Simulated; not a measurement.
# Collinear magnetic orders of LiCuO2, part 2 of 2

Does LiCuO2 prefer parallel or opposed moments?

Plane-wave spin-polarised DFT; first run at PBEsol with U = 6 eV on Cu d; each input names its own settings.

So far, largest site moment (μB): step 2 (order 1, typed as ferro +) 0.828; step 3 (start 2: antiferro q=(0,1/2,0) +−) 0.823.

**4. Run 3 (antiferro q=(0,1/2,1/2) +−)**

Level of this step: PBEsol with U = 6 eV on Cu d; plane-wave spin-polarised DFT, collinear, default PAW files, self-consistent single point.

A self-consistent run from these starting moments shows which magnetic state they lead to.

To compare like with like, the orbital state of the lowest run so far is carried over.

The cell is doubled to 8 atoms to hold this order.

This run holds the same structure in another cell (c 5.090 → 5.893 Å, α 90.0 → 59.8°, β 90.0 → 104.6°).

input.yaml

```yaml
crystal:
  lattice:
    - [2.9684615651, 0.0, 0.0]
    - [-2.9684615652, 5.141526251, 0.0]
    - [-1.4842307826, 2.5707631255, 5.09045]
  atoms:
    - { symbol: Li, position: [0.0, 0.7017625, 0.596475] }
    - { symbol: Li, position: [0.0, 0.2017625, 0.596475] }
    - { symbol: Cu, position: [0.33333333, 0.319604835, 0.027457], spin: 1.0 }
    - { symbol: Cu, position: [0.33333333, 0.819604835, 0.027457], spin: -1.0 }
    - { symbol: O, position: [0.66666667, 0.766785165, 0.799763] }
    - { symbol: O, position: [0.66666667, 0.266785165, 0.799763] }
    - { symbol: O, position: [0.0, 0.8873475, 0.225305] }
    - { symbol: O, position: [0.0, 0.3873475, 0.225305] }
magnetization:
  spin_polarized: true
kpoints:
  mp_grid: { grid: [10, 10, 10] }
hamiltonian:
  xc: pbesol
  hubbard:
    occupation_matrices:
      a1_more:
        matrix:
          - [0.998, 0.0, 0.0, 0.0, 0.0]
          - [0.0, 0.9958, 0.0, 0.0, 0.0016]
          - [0.0, 0.0, 0.9958, 0.0016, 0.0]
          - [0.0, 0.0, 0.0016, 0.9969, 0.0]
          - [0.0, 0.0016, 0.0, 0.0, 0.9969]
      a1_less:
        matrix:
          - [0.995, 0.0, 0.0, 0.0, 0.0]
          - [0.0, 0.7656, 0.0, 0.0, 0.1767]
          - [0.0, 0.0, 0.7656, 0.1767, 0.0]
          - [0.0, 0.0, 0.1767, 0.8598, 0.0]
          - [0.0, 0.1767, 0.0, 0.0, 0.8598]
    sites:
      - { site: 2, l: d, u_eff: 6.0, starting_ns: [{ spin: up, occupation_matrix: a1_more }, { spin: down, occupation_matrix: a1_less }] }
      - { site: 3, l: d, u_eff: 6.0, starting_ns: [{ spin: up, occupation_matrix: a1_less }, { spin: down, occupation_matrix: a1_more }] }
scf:
  occupations: { method: fermi_dirac, width: 0.1 }
  lower_state_search: "off"
checkpoint:
  write: ground.run
  compress: false
  write_wavefunctions: false
  write_every: 100000
```

The run is started by

```
dft run input.yaml --threads 2 --pin off --max-ram 5120MiB --backend cpu --events-out ev --progress --plain --runs-dir out
```

Numbers of over 12 decimals in the logs are rounded to 6 here.

What it wrote:

```text
[...]
Crystal: 8 atoms, lattice volume = 77.693 Å³
Basis set: ecut = 420 eV, 1505 PW (Γ)
Bands: 43, of which v1, the nominal top of the filled ones, is band 34 counted from 1 (33 counted from 0)
Symmetry: 2 space group operations
[...]
k-points: 282 of 1000 (time reversal used)
[...]
Starting moments: Σ|m| = 2 μB on 2 of 8 sites
[...]
Free energy (F): -15821.544760 eV
[...]
Internal energy: -15821.516465 eV  (E = F + TS)
E sigma→0 (E₀):  -15821.530613 eV
Entropy (-TS):   -0.028296 eV (-3.537 meV/atom)
Fermi energy:    7.052008 eV
[...]
--- Specified on-site occupations, and those of the state reported ---
  electrons in the specified blocks: 18.4584 specified, 18.4212 found
[...]
Occupation matrices written to <dir>
[key lines of the parts left out:]
SCF converged after 23 iterations
Magnetization: 0.0000 μB (34.0000 up, 34.0000 down)
```

The job ended after 92 s (2 threads of Arm Neoverse V1, shared host; peak memory 1.4 GiB).

Site moment by atom:

```
atom  site moment (μB)
 Li1            -0.010
 Li2             0.010
 Cu3             0.824
 Cu4            -0.824
  O5            -0.151
  O6             0.151
  O7            -0.201
  O8             0.201
```

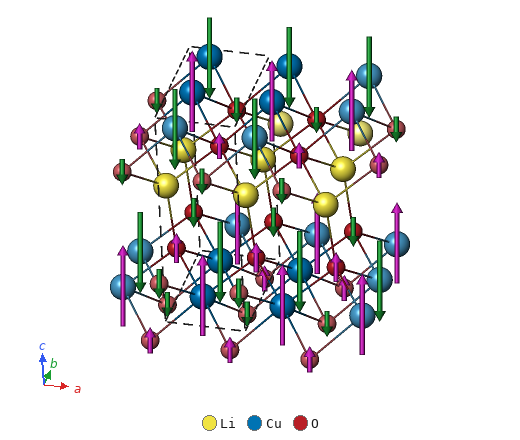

Site moment as arrows, the longest 0.824 μB. Up and down stand for the sign. Arrows give size and sign along the axis of quantisation, drawn up and down the page. Each arrow also spans its atom, so small moments look longer than they are. The two directions have two colours. 2×1×1 cells are drawn. Some periodic images of atoms are drawn too.

The run ends antiferromagnetic, with moments up to 0.824 μB, 24.7 meV an atom above the first run in free energy.

**5. Run 4 (antiferro q=(0,0,1/2) +−)**

The density is converged from the given moments; the state reached depends on that start.

The shells start from the occupation matrices of the lowest run so far, in the hope that the orders share one orbital state.

This order needs a doubled cell of 8 atoms.

This run holds the same structure in another cell (b 5.937 → 2.968 Å, c 5.893 → 10.181 Å, α 59.8 → 90.0°, β 104.6 → 90.0°).

input.yaml, the sections that differ from step 4:

```yaml
crystal:
  lattice:
    - [2.9684615651, 0.0, 0.0]
    - [-1.4842307826, 2.5707631255, 0.0]
    - [0.0, 0.0, 10.1809]
  atoms:
    - { symbol: Li, position: [0.0, 0.0, 0.2982375] }
    - { symbol: Li, position: [0.0, 0.0, 0.7982375] }
    - { symbol: Cu, position: [0.33333333, 0.66666667, 0.0137285], spin: 1.0 }
    - { symbol: Cu, position: [0.33333333, 0.66666667, 0.5137285], spin: -1.0 }
    - { symbol: O, position: [0.66666667, 0.33333333, 0.3998815] }
    - { symbol: O, position: [0.66666667, 0.33333333, 0.8998815] }
    - { symbol: O, position: [0.0, 0.0, 0.1126525] }
    - { symbol: O, position: [0.0, 0.0, 0.6126525] }
kpoints:
  mp_grid: { grid: [10, 10, 3] }
# magnetization, hamiltonian, scf, checkpoint: as in step 4
```

What it wrote:

```text
[...]
Crystal: 8 atoms, lattice volume = 77.693 Å³
Basis set: ecut = 420 eV, 1511 PW (Γ)
Bands: 43, of which v1, the nominal top of the filled ones, is band 34 counted from 1 (33 counted from 0)
Symmetry: 6 space group operations
[...]
k-points: 36 of 300 (time reversal used)
[...]
Starting moments: Σ|m| = 2 μB on 2 of 8 sites
[...]
Free energy (F): -15821.751274 eV
[...]
Internal energy: -15821.739003 eV  (E = F + TS)
E sigma→0 (E₀):  -15821.745138 eV
Entropy (-TS):   -0.012271 eV (-1.534 meV/atom)
Fermi energy:    7.090841 eV
[...]
--- Specified on-site occupations, and those of the state reported ---
  electrons in the specified blocks: 18.4584 specified, 18.4593 found
[...]
Occupation matrices written to <dir>
[key lines of the parts left out:]
SCF converged after 23 iterations
Magnetization: 0.0000 μB (34.0000 up, 34.0000 down)
```

It took 14 s on 2 threads; peak memory 0.48 GiB; 27 s of CPU time.

The run ends antiferromagnetic, with moments up to 0.827 μB, 1.10 meV an atom below the first run in free energy.

**6. Start 5: ferro +**

An open shell under U can end in several orbital states, so this order is run again from the occupation matrices of the lowest run so far.

input.yaml

```yaml
crystal:
  lattice:
    - [2.9684615651, 0.0, 0.0]
    - [-1.4842307826, 2.5707631255, 0.0]
    - [0.0, 0.0, 5.09045]
  atoms:
    - { symbol: Li, position: [0.0, 0.0, 0.596475] }
    - { symbol: Cu, position: [0.33333333, 0.66666667, 0.027457], spin: 1.0 }
    - { symbol: O, position: [0.66666667, 0.33333333, 0.799763] }
    - { symbol: O, position: [0.0, 0.0, 0.225305] }
magnetization:
  spin_polarized: true
kpoints:
  mp_grid: { grid: [10, 10, 6] }
hamiltonian:
  xc: pbesol
  hubbard:
    occupation_matrices:
      a1_more:
        matrix:
          - [0.998, 0.0, 0.0, 0.0, 0.0]
          - [0.0, 0.9957, 0.0, 0.0, 0.0017]
          - [0.0, 0.0, 0.9957, 0.0017, 0.0]
          - [0.0, 0.0, 0.0017, 0.9968, 0.0]
          - [0.0, 0.0017, 0.0, 0.0, 0.9968]
      a1_less:
        matrix:
          - [0.995, 0.0, 0.0, 0.0, 0.0]
          - [0.0, 0.7659, 0.0, 0.0, 0.1767]
          - [0.0, 0.0, 0.7659, 0.1767, 0.0]
          - [0.0, 0.0, 0.1767, 0.8596, 0.0]
          - [0.0, 0.1767, 0.0, 0.0, 0.8596]
    sites:
      - { site: 1, l: d, u_eff: 6.0, starting_ns: [{ spin: up, occupation_matrix: a1_more }, { spin: down, occupation_matrix: a1_less }] }
scf:
  occupations: { method: fermi_dirac, width: 0.1 }
  lower_state_search: "off"
checkpoint:
  write: ground.run
  compress: false
  write_wavefunctions: false
  write_every: 100000
```

What it wrote:

```text
[...]
Crystal: 4 atoms, lattice volume = 38.846 Å³
Basis set: ecut = 420 eV, 749 PW (Γ)
Bands: 22, of which v1, the nominal top of the filled ones, is band 17 counted from 1 (16 counted from 0)
Symmetry: 6 space group operations
[...]
k-points: 72 of 600 (time reversal used)
[...]
Starting moments: Σ|m| = 1 μB on 1 of 4 sites
[...]
Free energy (F): -7910.871219 eV
[...]
Internal energy: -7910.863304 eV  (E = F + TS)
E sigma→0 (E₀):  -7910.867261 eV
Entropy (-TS):   -0.007915 eV (-1.979 meV/atom)
Fermi energy:    7.050212 eV
[...]
--- Specified on-site occupations, and those of the state reported ---
  electrons in the specified blocks: 9.2290 specified, 9.2298 found
[...]
Occupation matrices written to <dir>
[key lines of the parts left out:]
SCF converged after 22 iterations
Magnetization: 1.9840 μB (17.9920 up, 16.0080 down)
```

The job ended after 13 s (2 threads; peak memory 0.45 GiB).

The run ends ferromagnetic, with moments up to 0.828 μB.

It ends on the same state as the earlier run of this order.

**7. Order 6, typed as antiferro q=(0,1/2,0) +−**

The same order again, its shells started from the orbital state of the lowest run.

input.yaml

```yaml
crystal:
  lattice:
    - [2.9684615651, 0.0, 0.0]
    - [-2.9684615652, 5.141526251, 0.0]
    - [0.0, 0.0, 5.09045]
  atoms:
    - { symbol: Li, position: [0.0, 0.0, 0.596475] }
    - { symbol: Li, position: [0.0, 0.5, 0.596475] }
    - { symbol: Cu, position: [0.33333333, 0.333333335, 0.027457], spin: 1.0 }
    - { symbol: Cu, position: [0.33333333, 0.833333335, 0.027457], spin: -1.0 }
    - { symbol: O, position: [0.66666667, 0.166666665, 0.799763] }
    - { symbol: O, position: [0.66666667, 0.666666665, 0.799763] }
    - { symbol: O, position: [0.0, 0.0, 0.225305] }
    - { symbol: O, position: [0.0, 0.5, 0.225305] }
magnetization:
  spin_polarized: true
kpoints:
  mp_grid: { grid: [10, 5, 6] }
hamiltonian:
  xc: pbesol
  hubbard:
    occupation_matrices:
      a1_more:
        matrix:
          - [0.998, 0.0, 0.0, 0.0, 0.0]
          - [0.0, 0.9957, 0.0, 0.0, 0.0017]
          - [0.0, 0.0, 0.9957, 0.0017, 0.0]
          - [0.0, 0.0, 0.0017, 0.9968, 0.0]
          - [0.0, 0.0017, 0.0, 0.0, 0.9968]
      a1_less:
        matrix:
          - [0.995, 0.0, 0.0, 0.0, 0.0]
          - [0.0, 0.7659, 0.0, 0.0, 0.1767]
          - [0.0, 0.0, 0.7659, 0.1767, 0.0]
          - [0.0, 0.0, 0.1767, 0.8596, 0.0]
          - [0.0, 0.1767, 0.0, 0.0, 0.8596]
    sites:
      - { site: 2, l: d, u_eff: 6.0, starting_ns: [{ spin: up, occupation_matrix: a1_more }, { spin: down, occupation_matrix: a1_less }] }
      - { site: 3, l: d, u_eff: 6.0, starting_ns: [{ spin: up, occupation_matrix: a1_less }, { spin: down, occupation_matrix: a1_more }] }
scf:
  occupations: { method: fermi_dirac, width: 0.1 }
  lower_state_search: "off"
checkpoint:
  write: ground.run
  compress: false
  write_wavefunctions: false
  write_every: 100000
```

What it wrote:

```text
[...]
Crystal: 8 atoms, lattice volume = 77.693 Å³
Basis set: ecut = 420 eV, 1509 PW (Γ)
Bands: 43, of which v1, the nominal top of the filled ones, is band 34 counted from 1 (33 counted from 0)
Symmetry: 2 space group operations
[...]
k-points: 96 of 300 (time reversal used)
[...]
Starting moments: Σ|m| = 2 μB on 2 of 8 sites
[...]
Free energy (F): -15821.549295 eV
[...]
Internal energy: -15821.522404 eV  (E = F + TS)
E sigma→0 (E₀):  -15821.535849 eV
Entropy (-TS):   -0.026891 eV (-3.361 meV/atom)
Fermi energy:    7.061428 eV
[...]
--- Specified on-site occupations, and those of the state reported ---
  electrons in the specified blocks: 18.4580 specified, 18.4217 found
[...]
Occupation matrices written to <dir>
[key lines of the parts left out:]
SCF converged after 24 iterations
Magnetization: 0.0000 μB (34.0000 up, 34.0000 down)
```

The job ended after 38 s (2 threads; peak memory 0.69 GiB; 73 s of CPU time).

The run ends antiferromagnetic, with moments up to 0.823 μB, 24.1 meV an atom above the first run in free energy.

It ends on the same state as the earlier run of this order.

**8. Order 7, typed as antiferro q=(0,1/2,1/2) +−**

An open shell under U can end in several orbital states, so this order is run again from the occupation matrices of the lowest run so far.

input.yaml, the sections that differ from step 7:

```yaml
crystal:
  lattice:
    - [2.9684615651, 0.0, 0.0]
    - [-2.9684615652, 5.141526251, 0.0]
    - [-1.4842307826, 2.5707631255, 5.09045]
  atoms:
    - { symbol: Li, position: [0.0, 0.7017625, 0.596475] }
    - { symbol: Li, position: [0.0, 0.2017625, 0.596475] }
    - { symbol: Cu, position: [0.33333333, 0.319604835, 0.027457], spin: 1.0 }
    - { symbol: Cu, position: [0.33333333, 0.819604835, 0.027457], spin: -1.0 }
    - { symbol: O, position: [0.66666667, 0.766785165, 0.799763] }
    - { symbol: O, position: [0.66666667, 0.266785165, 0.799763] }
    - { symbol: O, position: [0.0, 0.8873475, 0.225305] }
    - { symbol: O, position: [0.0, 0.3873475, 0.225305] }
kpoints:
  mp_grid: { grid: [10, 10, 10] }
# magnetization, hamiltonian, scf, checkpoint: as in step 7
```

What it wrote:

```text
[...]
Crystal: 8 atoms, lattice volume = 77.693 Å³
Basis set: ecut = 420 eV, 1505 PW (Γ)
Bands: 43, of which v1, the nominal top of the filled ones, is band 34 counted from 1 (33 counted from 0)
Symmetry: 2 space group operations
[...]
k-points: 282 of 1000 (time reversal used)
[...]
Starting moments: Σ|m| = 2 μB on 2 of 8 sites
[...]
Free energy (F): -15821.544760 eV
[...]
Internal energy: -15821.516465 eV  (E = F + TS)
E sigma→0 (E₀):  -15821.530613 eV
Entropy (-TS):   -0.028296 eV (-3.537 meV/atom)
Fermi energy:    7.052009 eV
[...]
--- Specified on-site occupations, and those of the state reported ---
  electrons in the specified blocks: 18.4580 specified, 18.4212 found
[...]
Occupation matrices written to <dir>
[key lines of the parts left out:]
SCF converged after 23 iterations
Magnetization: 0.0000 μB (34.0000 up, 34.0000 down)
```

It took 92 s on 2 threads; peak memory 1.4 GiB.

The run ends antiferromagnetic, with moments up to 0.824 μB, 24.7 meV an atom above the first run in free energy.

It ends on the same state as the earlier run of this order.

**9. Ranking**

Lowest of the starts tried; no proof of the ground state. Ranking, by row:

```
               typed order        final state  order kept  energy over the lowest (meV an atom)  energy (meV a magnetic atom)  largest moment (μB)  net moment (μB a cell)  atoms
  antiferro q=(0,0,1/2) +-  antiferromagnetic         yes                                     0                             0                0.827                       0      8
                   ferro +      ferromagnetic         yes                                 1.104                         4.418                0.828                   1.984      4
  antiferro q=(0,1/2,0) +-  antiferromagnetic         yes                                 25.25                           101                0.823                       0      8
antiferro q=(0,1/2,1/2) +-  antiferromagnetic         yes                                 25.81                         103.3                0.824                       0      8
```

**10. Check by the couplings**

Couplings from a run on the lowest state (constrained moments), the nearest shells, then any above a tenth of the largest J:

```
 pair  distance (Å)  mean J (meV)  range within the shell (meV)
Cu–Cu          2.97          11.7                             0
Cu–Cu          5.09        0.0798                             0
Cu–Cu          5.14         0.149                             0
Cu–Cu          5.89       -0.0356                             0
Cu–Cu          5.94         -2.10                             0
Cu–Cu          7.24        -0.140                          0.27
Cu–Cu          7.82       0.00189                             0
Cu–Cu          7.85       -0.0603                             0
```

With E = −Σ J e·e over ordered pairs, summed pair by pair out to 11.79 Å, the orders cost (meV a magnetic atom):

```
               typed order  self-consistent  from the couplings
  antiferro q=(0,0,1/2) +-              0.0                 0.0
                   ferro +              4.4                 4.4
  antiferro q=(0,1/2,0) +-            101.0                93.9
antiferro q=(0,1/2,1/2) +-            103.3                95.8
```

**11. Results**

| Item | Value |
| --- | --- |
| lowest state found | antiferromagnetic (typed antiferro q=(0,0,1/2) +−) |
| largest site moment in that state | 0.827 μB |
| net moment a cell in that state | 0 μB |
| next state | ferromagnetic, 4.42 meV a magnetic atom higher |

What this shows: Of the runs that finished, the antiferromagnetic state from the start «antiferro q=(0,0,1/2) +−» lies lowest, with moments up to 0.827 μB, 4.4 meV a magnetic atom below the next, a ferromagnetic state. The moments on Cu change by no more than 1 % between the orders, so they keep their size. The couplings rank the orders as the self-consistent runs do; the largest miss is 7.47 meV, on an order at 103 meV. These are free energies at a smearing of 0.1 eV; extrapolated to zero width the step to the next state is 5.31 meV a magnetic atom.

**Limits.** The k meshes of the cells are not all equivalent, which blurs small differences. Only 4 distinct collinear end states were compared; further patterns, canted and longer-period orders are not in the ranking. The cell is a computed entry of a database, at its computed volume; whether it is the phase that this substance takes at low temperature was not checked, so the results belong to this structure alone. The program's own search for lower states was off in the run that this rests on.

[Logs and program files are shortened in this print: banners, set-up blocks, solver, clock and traceback lines can be left out without a mark of their own.]

[Logs are printed without paths, hosts, clocks, repeated set-up lines and the standing remarks that a program may print on its own settings, such as how far it seeks lower states.]

[Hosts, paths, dates, database ids (printed as entryN), source tags and the programs' standing remarks are cut or masked in the printed files.]

[Where a cell is said to come from a database of computed structures, the database is the Materials Project.]
